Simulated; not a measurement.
# CH6OSSi: inputs that go wrong

3 inputs were typed for CH6OSSi. Each is run as it stands; the log then has to tell whether the result can be used.

Method: the settings change from run to run; program: unnamed code, Gaussian basis.

## 1. The geometry

An earlier PBE0-D4 in a triple-zeta def2 set relaxation fixed the geometry.

SMILES `[SiH3]OCS`, 10 atoms, charge 0, spin multiplicity 1.

Atoms are counted from 1 here; the program's logs count them from 0.

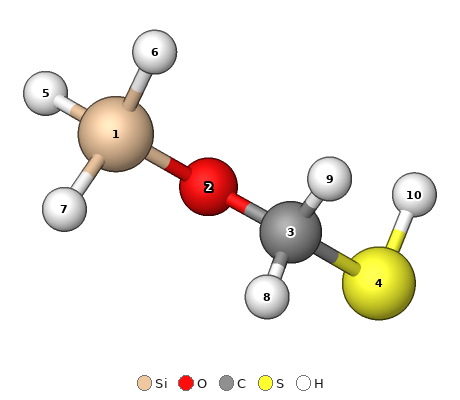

The structure; silicon light orange, oxygen red, carbon grey, sulfur yellow, hydrogen white; atoms are numbered from 1 in the order of the file.

## 2. Attempt 1

in.yaml

```yaml
crystal:
  periodic: [false, false, false]
  atoms:
    - {symbol: Si, position_ang: [-0.001114, 1.790740, -0.281767]}
    - {symbol: O, position_ang: [-0.112711, 0.143763, -0.633318]}
    - {symbol: C, position_ang: [-0.404387, -1.008471, 0.246683]}
    - {symbol: S, position_ang: [-0.505490, -2.584405, -0.488481]}
    - {symbol: H, position_ang: [0.329741, 2.258972, -1.476324]}
    - {symbol: H, position_ang: [1.359216, 1.661703, 0.481048]}
    - {symbol: H, position_ang: [-1.039751, 2.227075, 0.690404]}
    - {symbol: H, position_ang: [-1.289902, -0.939180, 1.030843]}
    - {symbol: H, position_ang: [0.580407, -1.091286, 1.021252]}
    - {symbol: H, position_ang: [0.620926, -2.626272, -0.790061]}
basis:
  gaussian: {orbitals: aug-cc-pVDZ, nuclear_model: gaussian}
magnetization: {spin_polarized: true, initial_magnetization: 1}
hamiltonian: {xc: {name: BHLYP}, dispersion: d3bjatm}
output: {forces: true}
```

Started as:

```bash
$ dft run in.yaml --threads 2 --pin off --events-out ev --progress --plain --max-ram 4352MiB
```

Standard output:

```text
Error: a molecule whose nuclei and cores have a total charge of 50 cannot have a net charge of 0 together with 1 unpaired electrons
```

Wall time 0.05 s (2 threads of INTEL XEON PLATINUM 8581C at 2.30GHz, shared host).

What is wrong: Refused before any calculation. The number of unpaired electrons doesn't fit the electron count. Its coordinates are also moved off the relaxed structure. Fix: make charge and initial_magnetization agree: an even electron count takes an even number of unpaired electrons.

## 3. Attempt 2

in.yaml

```yaml
crystal:
  periodic: [false, false, false]
  atoms:
    - {symbol: Si, position_ang: [0.256486, 3.085682, -0.387654]}
    - {symbol: O, position_ang: [-0.263604, 0.104909, -1.133937]}
    - {symbol: C, position_ang: [-0.463573, -1.804749, 0.686906]}
    - {symbol: S, position_ang: [-1.045121, -4.847477, -0.708331]}
    - {symbol: H, position_ang: [0.390368, 4.483833, -2.804265]}
    - {symbol: H, position_ang: [2.669880, 3.338187, 1.038642]}
    - {symbol: H, position_ang: [-1.822836, 4.083348, 1.224207]}
    - {symbol: H, position_ang: [-2.082791, -1.485660, 1.939525]}
    - {symbol: H, position_ang: [1.246243, -1.904181, 1.846933]}
    - {symbol: H, position_ang: [1.271794, -5.150648, -1.696734]}
basis:
  gaussian: {orbitals: def2-mTZVPP}
magnetization: {spin_polarized: true, initial_magnetization: 0}
hamiltonian: {xc: {name: B97}}
```

The command is unchanged.

Standard output:

```text
Functional definition: B97
  name "B97"
  cite "Becke, J. Chem. Phys. 107, 8554 (1997) doi:10.1063/1.475007"
  parameter cx = 0.1943
  parameter cx0 = 0.8094
  parameter cx1 = 0.5073
  parameter cx2 = 0.7481
  parameter css0 = 0.1737
  parameter css1 = 2.3487
  parameter css2 = -2.4868
  parameter cos0 = 0.9454
  parameter cos1 = 0.7471
  parameter cos2 = -4.5961
  exchange = spin_sum(e_x_unif_s*poly(b97_u_x, cx0, cx1, cx2)) + cx*exact_x
  correlation = spin_sum(e_c_pw_same_spin*poly(b97_u_same, css0, css1, css2))
      + integral(e_c_pw_opposite_spin*poly(b97_u_opposite, cos0, cos1, cos2))
1183 factors; their error is unknown
mean field evaluation 1: about -21809.2678 eV, gradient 7.0e1 eV
mean field evaluation 2: about -21022.5792 eV, gradient 1.5e2 eV
mean field evaluation 4: about -21616.7647 eV, gradient 1.1e2 eV
mean field evaluation 8: about -21855.2834 eV, gradient 2.2e1 eV
mean field evaluation 16: about -21859.1120 eV, gradient 1.5e-1 eV
mean field evaluation 32: about -21862.4980 eV, gradient 1.5e-2 eV
mean field evaluation 64: about -21862.5038 eV, gradient 6.0e-3 eV
mean field evaluation 96: about -21856.8549 eV, gradient 1.4e1 eV
mean field evaluation 128: about -21862.1806 eV, gradient 3.5e0 eV
mean field -21862.50380073 eV, -803.4321957395 hartree, gradient 2.6e-6 eV, S^2 4.172115; 8 other end points of the search recorded, 0 dependent functions left out
reference -21862.50384877 eV, -803.4321975048 hartree; 25, 25 occupied and 102, 102 virtual orbitals, 1183 factors
Total energy: -21862.50384877 eV, -803.4321975048 hartree
```

Wall time 34 s (2 threads of INTEL XEON PLATINUM 8581C at 2.30GHz, shared host); peak memory 0.6 GiB.

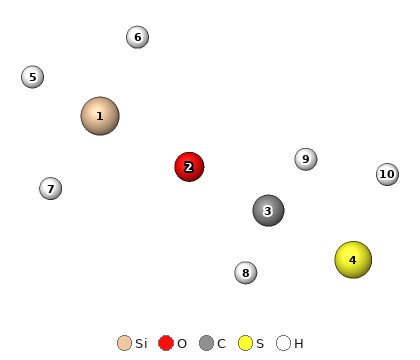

The geometry of this input.

Diagnosis: It ended without an error, which proves nothing about the input. The coordinates are in bohr but typed as ångström. The shortest distance is 2.07 Å (C3–H9), against 1.09 Å in the relaxed molecule. Its energy is no property of the relaxed molecule. Fix: take the coordinates from the file in ångström.

## 4. Attempt 3

in.yaml

```yaml
crystal:
  periodic: [true, true, true]
  atoms:
    - {symbol: Si, position_ang: [0.135726, 1.632872, -0.205137]}
    - {symbol: O, position_ang: [-0.139493, 0.055515, -0.600053]}
    - {symbol: C, position_ang: [-0.245312, -0.955032, 0.363495]}
    - {symbol: S, position_ang: [-0.553054, -2.565173, -0.374832]}
    - {symbol: H, position_ang: [0.206574, 2.372741, -1.483953]}
    - {symbol: H, position_ang: [1.412839, 1.766492, 0.549625]}
    - {symbol: H, position_ang: [-0.964603, 2.160814, 0.647822]}
    - {symbol: H, position_ang: [-1.102165, -0.786177, 1.026352]}
    - {symbol: H, position_ang: [0.659483, -1.007649, 0.977354]}
    - {symbol: H, position_ang: [0.673004, -2.725604, -0.897873]}
basis:
  gaussian: {orbitals: ANO-RCC-VTZP}
hamiltonian: {xc: {name: rPW86-PBE}, dispersion: d3bj}
scf: {lower_state_search: off}
output: {forces: true}
```

The command is unchanged.

Standard output:

```text
Error: YAML parse error: error: line 2 column 3: crystal: missing field `lattice` (a structure is typed as `lattice` and `atoms`, a molecule's as `atoms` in Å alone, or read from a run's directory, `checkpoint`)
 --> <input>:2:3
  |
1 | crystal:
2 |   periodic: [true, true, true]
  |   ^ crystal: missing field `lattice` (a structure is typed as `lattice` and `atoms`, a molecule's as `atoms` in Å alone, or read from a run's directory, `checkpoint`)
3 |   atoms:
4 |     - {symbol: Si, position_ang: [0.135726, 1.632872, -0.205137]}
  |
```

Wall time 0.05 s (2 threads of INTEL XEON PLATINUM 8581C at 2.30GHz, shared host).

What is wrong: The program refused the input. The molecule is marked periodic without a cell. Fix: set periodic to false, or give a lattice.

## 5. Summary

```tsv
attempt	level	ended	cause	time
1	BHLYP/aug-cc-pVDZ	refused	the number of unpaired electrons doesn't fit the electron count	0.05 s
2	B97/def2-mTZVPP	converged	the coordinates are in bohr but typed as ångström	34 s
3	rPW86-PBE/ANO-RCC-VTZP	refused	the molecule is marked periodic without a cell	0.05 s
```

2 refused, 1 converged. A refusal costs next to no computing time. The dangerous case is the input that converges on a wrong geometry, charge, spin, basis or grid: often only a look at the input shows it.

Hardware for the timed run behind this: 2 threads of Intel Xeon Platinum 8581C. The machine was shared with other jobs. The program was a development build.
